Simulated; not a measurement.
# Preparing ZnO (P6_3mc) as a host crystal, part 2 of 3

Before any defect goes in: ZnO (P6_3mc) at rest, and how it screens a charge.

Plane-wave PAW DFT, r2SCAN; relaxation of the host's cell and atoms; PAW set soft_1 (the session's first sound run).

So far. Step 3 (Dielectric tensors of the host): The principal values of the electronic dielectric tensor are 5.30, 5.30 and 5.34. The principal values of the static dielectric tensor are 10.11, 10.11 and 10.97.

## (4) Defect free supercell relaxed in its symmetry

This step: plane-wave PAW DFT, r2SCAN; relaxation of the defect-free supercell in its symmetry; PAW set soft_1.

System of this step: ZnO (P6_3mc). The cell holds 72 atoms: 36 Zn and 36 O. Its edges and angles: a = 9.705 Å, b = 9.705 Å, c = 10.424 Å, α = 90.0°, β = 90.0°, γ = 120.0°.

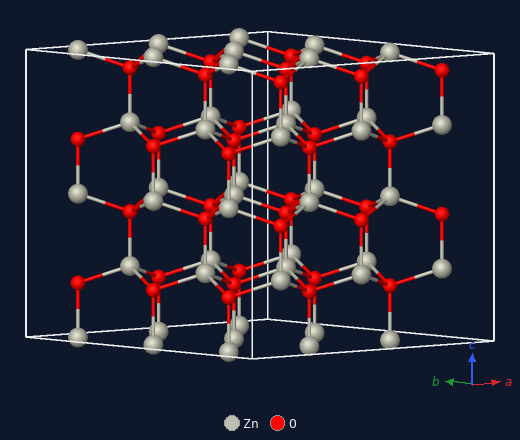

The cell of this step (zinc light grey, oxygen red). Some periodic images of atoms are drawn too.

Contents of pristine.symmetric/input.yaml:

```yaml
crystal:
  lattice:
    - [9.7046860791, 0.0, 0.0]
    - [-4.8523430396, 8.4045046803, 0.0]
    - [0.0, 0.0, 10.4244164997]
  atoms:
    - { symbol: Zn, position: [0.2222222222, 0.1111111111, 0.2502087556] }
    - { symbol: Zn, position: [0.1111111111, 0.2222222222, 0.0002087556] }
    - { symbol: O, position: [0.2222222222, 0.1111111111, 0.4399462444] }
    - { symbol: O, position: [0.1111111111, 0.2222222222, 0.1899462443] }
    - { symbol: Zn, position: [0.2222222222, 0.1111111111, 0.7502087556] }
    - { symbol: Zn, position: [0.1111111111, 0.2222222222, 0.5002087556] }
    - { symbol: O, position: [0.2222222222, 0.1111111111, 0.9399462444] }
    - { symbol: O, position: [0.1111111111, 0.2222222222, 0.6899462444] }
    - { symbol: Zn, position: [0.2222222222, 0.4444444444, 0.2502087556] }
    - { symbol: Zn, position: [0.1111111111, 0.5555555556, 0.0002087556] }
    - { symbol: O, position: [0.2222222222, 0.4444444444, 0.4399462444] }
    - { symbol: O, position: [0.1111111111, 0.5555555556, 0.1899462443] }
    - { symbol: Zn, position: [0.2222222222, 0.4444444444, 0.7502087556] }
    - { symbol: Zn, position: [0.1111111111, 0.5555555556, 0.5002087556] }
    - { symbol: O, position: [0.2222222222, 0.4444444444, 0.9399462444] }
    - { symbol: O, position: [0.1111111111, 0.5555555556, 0.6899462444] }
    - { symbol: Zn, position: [0.2222222222, 0.7777777778, 0.2502087556] }
    - { symbol: Zn, position: [0.1111111111, 0.8888888889, 0.0002087556] }
    - { symbol: O, position: [0.2222222222, 0.7777777778, 0.4399462444] }
    - { symbol: O, position: [0.1111111111, 0.8888888889, 0.1899462443] }
    - { symbol: Zn, position: [0.2222222222, 0.7777777778, 0.7502087556] }
    - { symbol: Zn, position: [0.1111111111, 0.8888888889, 0.5002087556] }
    - { symbol: O, position: [0.2222222222, 0.7777777778, 0.9399462444] }
    - { symbol: O, position: [0.1111111111, 0.8888888889, 0.6899462444] }
    - { symbol: Zn, position: [0.5555555556, 0.1111111111, 0.2502087556] }
    - { symbol: Zn, position: [0.4444444444, 0.2222222222, 0.0002087556] }
    - { symbol: O, position: [0.5555555556, 0.1111111111, 0.4399462444] }
    - { symbol: O, position: [0.4444444444, 0.2222222222, 0.1899462443] }
    - { symbol: Zn, position: [0.5555555556, 0.1111111111, 0.7502087556] }
    - { symbol: Zn, position: [0.4444444444, 0.2222222222, 0.5002087556] }
    - { symbol: O, position: [0.5555555556, 0.1111111111, 0.9399462444] }
    - { symbol: O, position: [0.4444444444, 0.2222222222, 0.6899462444] }
    - { symbol: Zn, position: [0.5555555556, 0.4444444444, 0.2502087556] }
    - { symbol: Zn, position: [0.4444444444, 0.5555555556, 0.0002087556] }
    - { symbol: O, position: [0.5555555556, 0.4444444444, 0.4399462444] }
    - { symbol: O, position: [0.4444444444, 0.5555555556, 0.1899462443] }
    - { symbol: Zn, position: [0.5555555556, 0.4444444444, 0.7502087556] }
    - { symbol: Zn, position: [0.4444444444, 0.5555555556, 0.5002087556] }
    - { symbol: O, position: [0.5555555556, 0.4444444444, 0.9399462444] }
    - { symbol: O, position: [0.4444444444, 0.5555555556, 0.6899462444] }
    - { symbol: Zn, position: [0.5555555556, 0.7777777778, 0.2502087556] }
    - { symbol: Zn, position: [0.4444444444, 0.8888888889, 0.0002087556] }
    - { symbol: O, position: [0.5555555556, 0.7777777778, 0.4399462444] }
    - { symbol: O, position: [0.4444444444, 0.8888888889, 0.1899462443] }
    - { symbol: Zn, position: [0.5555555556, 0.7777777778, 0.7502087556] }
    - { symbol: Zn, position: [0.4444444444, 0.8888888889, 0.5002087556] }
    - { symbol: O, position: [0.5555555556, 0.7777777778, 0.9399462444] }
    - { symbol: O, position: [0.4444444444, 0.8888888889, 0.6899462444] }
    - { symbol: Zn, position: [0.8888888889, 0.1111111111, 0.2502087556] }
    - { symbol: Zn, position: [0.7777777778, 0.2222222222, 0.0002087556] }
    - { symbol: O, position: [0.8888888889, 0.1111111111, 0.4399462444] }
    - { symbol: O, position: [0.7777777778, 0.2222222222, 0.1899462443] }
    - { symbol: Zn, position: [0.8888888889, 0.1111111111, 0.7502087556] }
    - { symbol: Zn, position: [0.7777777778, 0.2222222222, 0.5002087556] }
    - { symbol: O, position: [0.8888888889, 0.1111111111, 0.9399462444] }
    - { symbol: O, position: [0.7777777778, 0.2222222222, 0.6899462444] }
    - { symbol: Zn, position: [0.8888888889, 0.4444444444, 0.2502087556] }
    - { symbol: Zn, position: [0.7777777778, 0.5555555556, 0.0002087556] }
    - { symbol: O, position: [0.8888888889, 0.4444444444, 0.4399462444] }
    - { symbol: O, position: [0.7777777778, 0.5555555556, 0.1899462443] }
    - { symbol: Zn, position: [0.8888888889, 0.4444444444, 0.7502087556] }
    - { symbol: Zn, position: [0.7777777778, 0.5555555556, 0.5002087556] }
    - { symbol: O, position: [0.8888888889, 0.4444444444, 0.9399462444] }
    - { symbol: O, position: [0.7777777778, 0.5555555556, 0.6899462444] }
    - { symbol: Zn, position: [0.8888888889, 0.7777777778, 0.2502087556] }
    - { symbol: Zn, position: [0.7777777778, 0.8888888889, 0.0002087556] }
    - { symbol: O, position: [0.8888888889, 0.7777777778, 0.4399462444] }
    - { symbol: O, position: [0.7777777778, 0.8888888889, 0.1899462443] }
    - { symbol: Zn, position: [0.8888888889, 0.7777777778, 0.7502087556] }
    - { symbol: Zn, position: [0.7777777778, 0.8888888889, 0.5002087556] }
    - { symbol: O, position: [0.8888888889, 0.7777777778, 0.9399462444] }
    - { symbol: O, position: [0.7777777778, 0.8888888889, 0.6899462444] }
basis:
  ecutwfc: 500
  xc_grid: 2
hamiltonian:
  xc: r2scan
  pseudopotentials: { kind: paw, paw: { folder: soft_1 } }
kpoints:
  mp_grid: { grid: [1, 1, 1] }
scf:
  occupations: { method: fermi_dirac, width: 0.01 }
  max_iter: 100
  lower_state_search: "off"
output:
  forces: true
relax:
  f_tol: 0.015
  max_steps: 60
  escape_saddle: false
checkpoint:
  write: "../pristine.symmetric.run"
  compress: false
  write_wavefunctions: false
  write_every: 100000
```

Launch:

```sh
$ dft run input.yaml --threads 32 --pin off --max-ram 84787MiB --backend cuda --events-out ev --progress --plain --runs-dir out --max-vram 78GiB
```

Numbers of over 12 decimals in the logs are rounded to 6 here.

The log of the run:

```text
[...]
device memory: the entry about to start is reckoned to put 3.9 GiB on a device that reports 173.3 GiB free (of which the cap on the GPU budget leaves the run 78.0 GiB)
GPU FFT provider: cuFFT
GPU libraries: cuBLAS 13.8.1, cuFFT 12.4.0, cuSOLVER 12.3.2
GPU matrix products: emulated (plane waves: as basis.precision tells), large ones in fixed point in workspaces of 1.00 GiB
Crystal: 72 atoms, lattice volume = 850.248 Å³
Basis set: ecut = 500 eV, 21561 PW (Γ), exchange–correlation on 144×144×160 points (8 copies of the dense FFT grid, shifted against one another)
Bands: 396, of which v1, the nominal top of the filled ones, is band 324 counted from 1 (323 counted from 0)
Symmetry: 216 space group operations
[...]
k-points: 1
[...]
GPU buffer pool allocated for 414720 grid points (all kernels)
GPU transforms: local potential and band sums: pruned to the plane-wave sphere, on 72×72×80
[...]
SCF iter   1: F=-140183.271781 eV  HF=-140233.383484 eV  |Δ(HF+E_count)|=         —  Δρ=1.25e-1  dr2=6.94e1  dr2_τ=1.73e0  Hψ=1573
[...]
SCF iter   3: F=-140214.532046 eV  HF=-140215.388683 eV  |Δ(HF+E_count)|=   7.22e-1  Δρ=2.17e-2  dr2=3.17e0  dr2_τ=7.28e-2  Hψ=733
automatic band count: iteration 3 solves 375 bands in place of 396: the levels show a gap, and the empty bands left out lie too high to hold charge; the band table lists the bands solved (type scf.n_extra_bands for more)
SCF iter   4: F=-140215.535291 eV  HF=-140215.387920 eV  |Δ(HF+E_count)|=   7.63e-4  Δρ=8.27e-3  dr2=2.79e-1  dr2_τ=1.07e-2  Hψ=634
[...]
SCF iter   9: F=-140215.578343 eV  HF=-140215.578343 eV  |Δ(HF+E_count)|=   4.20e-6  Δρ=8.33e-6  dr2=4.45e-7  dr2_τ=2.15e-8  Hψ=1293
SCF 1 converged in 9 iterations: F = -140215.578343 eV  dr2 = 4.45e-7
[...]
relax step   1: F+E_penalty+E_count = -140215.57834341 eV  Δ(F+E_penalty+E_count) = +0.000e0 eV  max|allowed force component| = 1.324e-2 eV/Å  Δτ_max = 0.0000 Å  (9 SCF iters, dr2 threshold 5.63e-6 eV, accepted)
[...]
SCF iter   3: F=-140215.578344 eV  HF=-140215.578344 eV  |Δ(HF+E_count)|=   5.35e-8  Δρ=2.59e-6  dr2=4.61e-8  dr2_τ=1.65e-9  Hψ=1006
SCF 2 converged in 3 iterations: F = -140215.578344 eV  dr2 = 4.61e-8
relax step   2: F+E_penalty+E_count = -140215.57834351 eV  Δ(F+E_penalty+E_count) = -9.767e-8 eV  max|allowed force component| = 1.325e-2 eV/Å  Δτ_max = 0.0000 Å  (3 SCF iters, accepted)
[...]
SCF iter   2: F=-140215.578344 eV  HF=-140215.578344 eV  |Δ(HF+E_count)|=   4.39e-9  Δρ=1.18e-6  dr2=1.52e-8  dr2_τ=4.22e-10  Hψ=1012
SCF 3 converged in 2 iterations: F = -140215.578344 eV  dr2 = 1.52e-8
SCF converged after 2 iterations
Free energy (F): -140215.578344 eV
[...]
Internal energy: -140215.578344 eV  (E = F + TS)
E sigma→0 (E₀):  -140215.578344 eV
Fermi energy:    7.568908 eV
[...]
--- Forces (eV/Å), atoms counted from 1 ---
  atom   1  Zn    -0.00000000     0.00000000     0.01351164
  atom   2  Zn     0.00000000    -0.00000000     0.01351164
  atom   3  O     -0.00000000     0.00000000    -0.01299388
  atom   4  O      0.00000000    -0.00000000    -0.01299388
  atom   5  Zn    -0.00000000     0.00000000     0.01351164
  atom   6  Zn     0.00000000    -0.00000000     0.01351164
  [... 66 more lines of this table ...]
  max |Σ_I F_I| component: 1.86e-2 eV/Å
--- Relaxed structure (2 steps of the walk, 2 accepted, 0 SCFs on fresh bases) ---
  F+E_penalty+E_count = -140215.57834351 eV   max|allowed force component| = 1.325e-2 eV/Å
  atoms:
    - { symbol: Zn, position: [0.222222, 0.111111, 0.2502087556] }
    - { symbol: Zn, position: [0.111111, 0.222222, 0.000209] }
    - { symbol: O, position: [0.222222, 0.111111, 0.439946] }
    - { symbol: O, position: [0.111111, 0.222222, 0.189946] }
    - { symbol: Zn, position: [0.222222, 0.111111, 0.7502087556] }
    - { symbol: Zn, position: [0.111111, 0.222222, 0.5002087556] }
  [... 66 more lines of this table ...]
```

Wall time 2.4 s (1 × NVIDIA GB200 with 32 threads of Arm Neoverse V2, shared host); peak memory 1.1 GiB.

Hardly anything moved in the relaxation; the energy changed by under 0.2 meV an atom.

## (5) Defect free supercell relaxed from displaced atoms

This step: plane-wave PAW DFT, r2SCAN; relaxation of the defect-free supercell from random displacements, a test of the host's stability; PAW set soft_1.

pristine.rattled/input.yaml, as its differences from pristine.symmetric/input.yaml of step 4:

```diff
@@ -94,6 +94,6 @@
   f_tol: 0.015
-  max_steps: 60
-  escape_saddle: false
+  max_steps: 120
+  random_displacement: { amplitude: 0.06, seed: 8990 }
 checkpoint:
-  write: "../pristine.symmetric.run"
+  write: "../pristine.rattled.run"
   compress: false
```

The log of the run:

```text
[...]
Crystal: 72 atoms, lattice volume = 850.248 Å³
Basis set: ecut = 500 eV, 21561 PW (Γ), exchange–correlation on 144×144×160 points (8 copies of the dense FFT grid, shifted against one another)
Bands: 396, of which v1, the nominal top of the filled ones, is band 324 counted from 1 (323 counted from 0)
Symmetry: 1 space group operations
k-points: 1
[...]
SCF iter   1: F=-140181.872804 eV  HF=-140231.794310 eV  |Δ(HF+E_count)|=         —  Δρ=1.24e-1  dr2=6.92e1  dr2_τ=1.76e0  Hψ=1577
[...]
SCF iter   4: F=-140214.071807 eV  HF=-140213.926955 eV  |Δ(HF+E_count)|=   3.57e-3  Δρ=8.27e-3  dr2=2.80e-1  dr2_τ=1.06e-2  Hψ=634
[...]
SCF iter  10: F=-140214.115305 eV  HF=-140214.115307 eV  |Δ(HF+E_count)|=   2.96e-6  Δρ=1.99e-5  dr2=2.53e-6  dr2_τ=2.96e-7  Hψ=1315
SCF 1 converged in 10 iterations: F = -140214.115305 eV  dr2 = 2.53e-6
[...]
relax step   1: F+E_penalty+E_count = -140214.11530496 eV  Δ(F+E_penalty+E_count) = +0.000e0 eV  max|allowed force component| = 1.324e0 eV/Å  Δτ_max = 0.0000 Å  (10 SCF iters, dr2 threshold 5.63e-6 eV, accepted)
[...]
relax step   2: F+E_penalty+E_count = -140215.00283879 eV  Δ(F+E_penalty+E_count) = -8.875e-1 eV  max|allowed force component| = 7.930e-1 eV/Å  Δτ_max = 0.0387 Å  (6 SCF iters, dr2 threshold 1.00e-4 eV, accepted)
relax step   3: F+E_penalty+E_count = -140215.57858055 eV  Δ(F+E_penalty+E_count) = -5.757e-1 eV  max|allowed force component| = 9.518e-3 eV/Å  Δτ_max = 0.0517 Å  (7 SCF iters, dr2 threshold 3.93e-5 eV, accepted)
[...]
SCF iter   1: F=-140215.578581 eV  HF=-140215.578583 eV  |Δ(HF+E_count)|=         —  Δρ=3.82e-5  dr2=1.05e-5  dr2_τ=3.38e-7  Hψ=876
[...]
SCF iter   2: F=-140215.578582 eV  HF=-140215.578584 eV  |Δ(HF+E_count)|=   9.75e-7  Δρ=2.10e-5  dr2=4.66e-6  dr2_τ=9.80e-8  Hψ=647
[...]
SCF iter   5: F=-140215.578583 eV  HF=-140215.578584 eV  |Δ(HF+E_count)|=   2.88e-9  Δρ=3.18e-6  dr2=7.66e-8  dr2_τ=6.04e-9  Hψ=1315
SCF 4 converged in 5 iterations: F = -140215.578583 eV  dr2 = 7.66e-8
relax step   4: F+E_penalty+E_count = -140215.57858346 eV  Δ(F+E_penalty+E_count) = -2.905e-6 eV  max|allowed force component| = 9.891e-3 eV/Å  Δτ_max = 0.0000 Å  (5 SCF iters, accepted)
[...]
SCF iter   1: F=-140215.578583 eV  HF=-140215.578584 eV  |Δ(HF+E_count)|=         —  Δρ=3.18e-6  dr2=7.65e-8  dr2_τ=6.04e-9  Hψ=1449
[...]
SCF iter   2: F=-140215.578584 eV  HF=-140215.578584 eV  |Δ(HF+E_count)|=   2.33e-8  Δρ=1.03e-6  dr2=1.52e-8  dr2_τ=1.16e-9  Hψ=1049
SCF 5 converged in 2 iterations: F = -140215.578584 eV  dr2 = 1.52e-8
SCF converged after 2 iterations
Free energy (F): -140215.578584 eV
[...]
Internal energy: -140215.578584 eV  (E = F + TS)
E sigma→0 (E₀):  -140215.578584 eV
Fermi energy:    7.568326 eV
[...]
--- Forces (eV/Å), atoms counted from 1 ---
  atom   1  Zn     0.00270699    -0.00183140    -0.00341564
  atom   2  Zn    -0.00161839    -0.00572168    -0.00209742
  atom   3  O      0.00206564    -0.00244300    -0.00225809
  atom   4  O     -0.00259183    -0.00769080    -0.00068864
  atom   5  Zn    -0.00000984    -0.00104861    -0.00253998
  atom   6  Zn     0.00134191     0.00255539     0.00249128
  [... 66 more lines of this table ...]
  max |Σ_I F_I| component: 1.33e-2 eV/Å
--- Relaxed structure (4 steps of the walk, 4 accepted, 0 SCFs on fresh bases) ---
  F+E_penalty+E_count = -140215.57858346 eV   max|allowed force component| = 9.891e-3 eV/Å
  atoms:
    - { symbol: Zn, position: [0.222111, 0.111365, 0.250549] }
    - { symbol: Zn, position: [0.111089, 0.222617, 0.000498] }
    - { symbol: O, position: [0.222046, 0.111202, 0.440085] }
    - { symbol: O, position: [0.111242, 0.222656, 0.190015] }
    - { symbol: Zn, position: [0.222108, 0.111347, 0.750535] }
    - { symbol: Zn, position: [0.110921, 0.222309, 0.500495] }
  [... 66 more lines of this table ...]
```

The job ended after 4.1 s (1 × NVIDIA GB200 with 32 threads; peak memory 1.2 GiB).

Step by step:

| step | energy less that of the first step (eV) | largest force component (eV/Å) |
| --- | --- | --- |
| 1 | 0.0000 | 1.3240 |
| 2 | -0.8875 | 0.7930 |
| 3 | -1.4633 | 0.0095 |
| 4 | -1.4633 | 0.0099 |

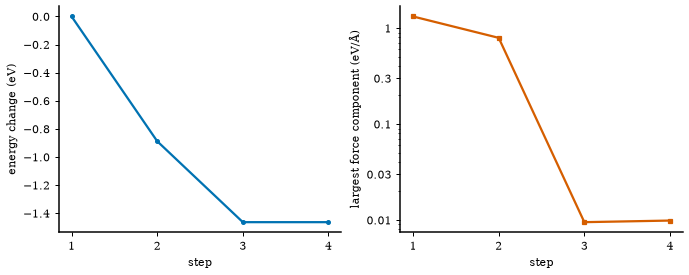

Energy and largest force along the relaxation.

The relaxation ends 20 meV an atom lower than the displaced start, with a largest force component of 0.0099 eV/Å.

## (6) Host on a dense mesh

This step: plane-wave PAW DFT, r2SCAN; single point of the defect-free host, a test of the k-point sampling; PAW set soft_1.

System of this step: ZnO (P6_3mc). Symmetry: P6_3mc, No. 186, hexagonal system. Conventional cell: a = 3.235 Å, b = 3.235 Å, c = 5.212 Å, α = 90.00°, β = 90.00°, γ = 120.00°. Nearest to Zn lie 4 O at 1.97 to 1.98 Å. Nearest to O lie 4 Zn at 1.97 to 1.98 Å. Farther neighbours and most contacts between anions are not listed.

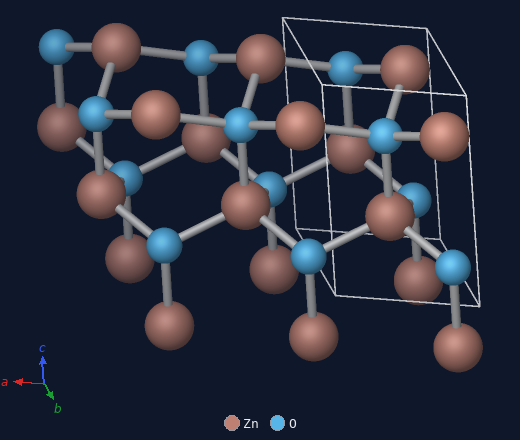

The cell of this step (zinc pink, oxygen blue). 3×2×1 cells are drawn. Some periodic images of atoms are drawn too.

Contents of dense/input.yaml:

```yaml
crystal:
  lattice:
    - [3.2348953597, 0.0, 0.0]
    - [-1.6174476799, 2.8015015601, 0.0]
    - [0.0, 0.0, 5.2122082498]
  atoms:
    - { symbol: Zn, position: [0.6666666667, 0.3333333333, 0.5004175113] }
    - { symbol: Zn, position: [0.3333333333, 0.6666666667, 0.0004175113] }
    - { symbol: O, position: [0.6666666667, 0.3333333333, 0.8798924887] }
    - { symbol: O, position: [0.3333333333, 0.6666666667, 0.3798924887] }
basis:
  ecutwfc: 500
  xc_grid: 2
hamiltonian:
  xc: r2scan
  pseudopotentials: { kind: paw, paw: { folder: soft_1 } }
kpoints:
  mp_grid: { grid: [10, 10, 6] }
scf:
  occupations: { method: fermi_dirac, width: 0.01 }
  max_iter: 100
  lower_state_search: "off"
checkpoint:
  write: "../dense.run"
  compress: false
  write_wavefunctions: false
  write_every: 100000
```

The log of the run:

```text
[...]
GPU FFT provider: cuFFT
GPU libraries: cuBLAS 13.8.1, cuFFT 12.4.0, cuSOLVER 12.3.2
[...]
Crystal: 4 atoms, lattice volume = 47.236 Å³
Basis set: ecut = 500 eV, 1165 PW (Γ), exchange–correlation on 48×48×80 points (8 copies of the dense FFT grid, shifted against one another)
Bands: 22, of which v1, the nominal top of the filled ones, is band 18 counted from 1 (17 counted from 0)
Symmetry: 12 space group operations
[...]
k-points: 56 of 600 (time reversal used)
[...]
GPU buffer pool allocated for 23040 grid points (all kernels)
[...]
SCF iter   1: F=-7788.065179 eV  HF=-7790.851699 eV  |Δ(HF+E_count)|=         —  Δρ=1.24e-1  dr2=3.82e0  dr2_τ=8.82e-2  Hψ=6256
[...]
SCF iter   9: F=-7789.864841 eV  HF=-7789.864841 eV  |Δ(HF+E_count)|=   2.05e-7  Δρ=6.57e-6  dr2=1.73e-8  dr2_τ=8.48e-10  Hψ=3317
SCF 1 converged in 9 iterations: F = -7789.864841 eV  dr2 = 1.73e-8
[...]
SCF converged after 9 iterations
Free energy (F): -7789.864841 eV
[...]
Internal energy: -7789.864841 eV  (E = F + TS)
E sigma→0 (E₀):  -7789.864841 eV
Fermi energy:    7.539017 eV
[...]
```

It took 1.2 s on 1 × NVIDIA GB200 with 32 threads; peak memory 0.93 GiB; 2.3 s of CPU time.

## (7) Defect free supercell at the zone centre

System of this step: ZnO (P6_3mc). The cell holds 72 atoms: 36 Zn and 36 O. Cell: a = 9.705 Å, b = 9.705 Å, c = 10.424 Å, α = 90.0°, β = 90.0°, γ = 120.0°.

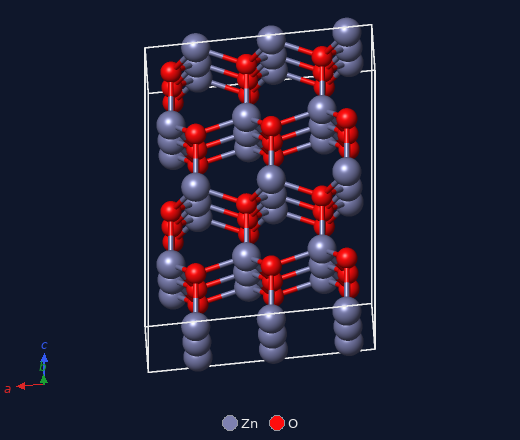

The cell of this step (zinc blue, oxygen red). Some periodic images of atoms are drawn too.

pristine.sampling_gamma/input.yaml, as its differences from pristine.rattled/input.yaml of step 5:

```diff
@@ -90,10 +90,4 @@
   lower_state_search: "off"
-output:
-  forces: true
-relax:
-  f_tol: 0.015
-  max_steps: 120
-  random_displacement: { amplitude: 0.06, seed: 8990 }
 checkpoint:
-  write: "../pristine.rattled.run"
+  write: "../pristine.sampling_gamma.run"
   compress: false
```

The log of the run:

```text
[...]
GPU FFT provider: cuFFT
GPU libraries: cuBLAS 13.8.1, cuFFT 12.4.0, cuSOLVER 12.3.2
[...]
Crystal: 72 atoms, lattice volume = 850.248 Å³
Basis set: ecut = 500 eV, 21561 PW (Γ), exchange–correlation on 144×144×160 points (8 copies of the dense FFT grid, shifted against one another)
Bands: 396, of which v1, the nominal top of the filled ones, is band 324 counted from 1 (323 counted from 0)
Symmetry: 216 space group operations
[...]
k-points: 1
[...]
GPU buffer pool allocated for 414720 grid points (all kernels)
[...]
SCF iter   1: F=-140183.271652 eV  HF=-140233.383517 eV  |Δ(HF+E_count)|=         —  Δρ=1.25e-1  dr2=6.94e1  dr2_τ=1.73e0  Hψ=1573
[...]
SCF iter  10: F=-140215.578344 eV  HF=-140215.578344 eV  |Δ(HF+E_count)|=   9.29e-8  Δρ=1.12e-6  dr2=1.24e-8  dr2_τ=5.76e-10  Hψ=991
SCF 1 converged in 10 iterations: F = -140215.578344 eV  dr2 = 1.24e-8
[...]
SCF converged after 10 iterations
Free energy (F): -140215.578344 eV
[...]
Internal energy: -140215.578344 eV  (E = F + TS)
E sigma→0 (E₀):  -140215.578344 eV
Fermi energy:    7.568913 eV
[...]
```

The job ended after 1.5 s (1 × NVIDIA GB200 with 32 threads; peak memory 1 GiB).

(Continued in part 3 of 3.)

[Logs are printed without paths, hosts, clocks, repeated set-up lines and the standing remarks that a program may print on its own settings, such as how far it seeks lower states.]

[Hosts, paths, dates, database ids (printed as entryN), source tags and the programs' standing remarks are cut or masked in the printed files.]

[Runs of the host that timed out are not shown.]

[For some hosts the program warned that the k-mesh of the response run may be too coarse for force constants and the static dielectric constant; such warnings are not always shown.]

[The program warned that the k-mesh of a response run behind this text may be too coarse: force constants, and the static dielectric constant and all else formed from them, are not shown converged.]
